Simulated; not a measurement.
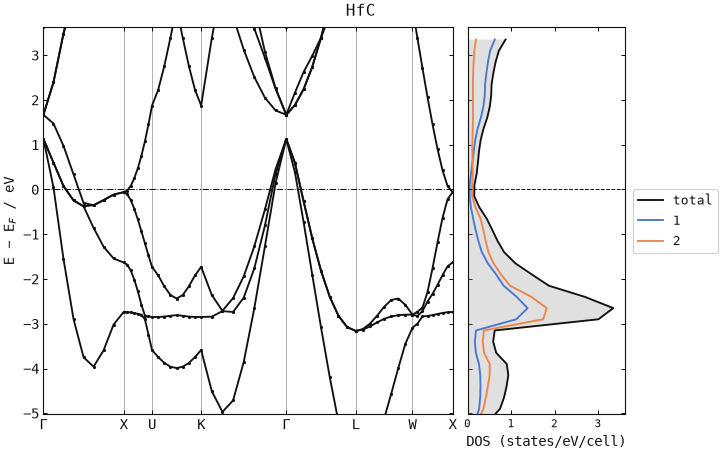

Band structure and density of states. Energies are counted from the Fermi level. The path runs straight from each named point to the next. The partial curves are projected on Löwdin-orthogonalised atomic shells.

Calculation on HfC, space group Fm-3m (No. 225), 2 atoms in the cell, a database entry, rescaled.

Level of theory: DFT with r2SCAN, PAW plane waves, no spin polarisation, 9×9×9 k mesh, 500 eV cutoff, Methfessel-Paxton smearing of 0.11 eV.

Question: Assign each number in the legend. The candidates: C 2p, Hf 5d.

Answer: 1 is Hf 5d; 2 is C 2p.

Question: Does this material conduct, going by its bands?

Answer: A metal: 4 bands cross the Fermi level along this path.

Spin-orbit coupling is left out, which matters for Hf.

Cost: the run behind this (2 atoms in its input) took 18 s on one thread (processor not recorded). The program was a development build.
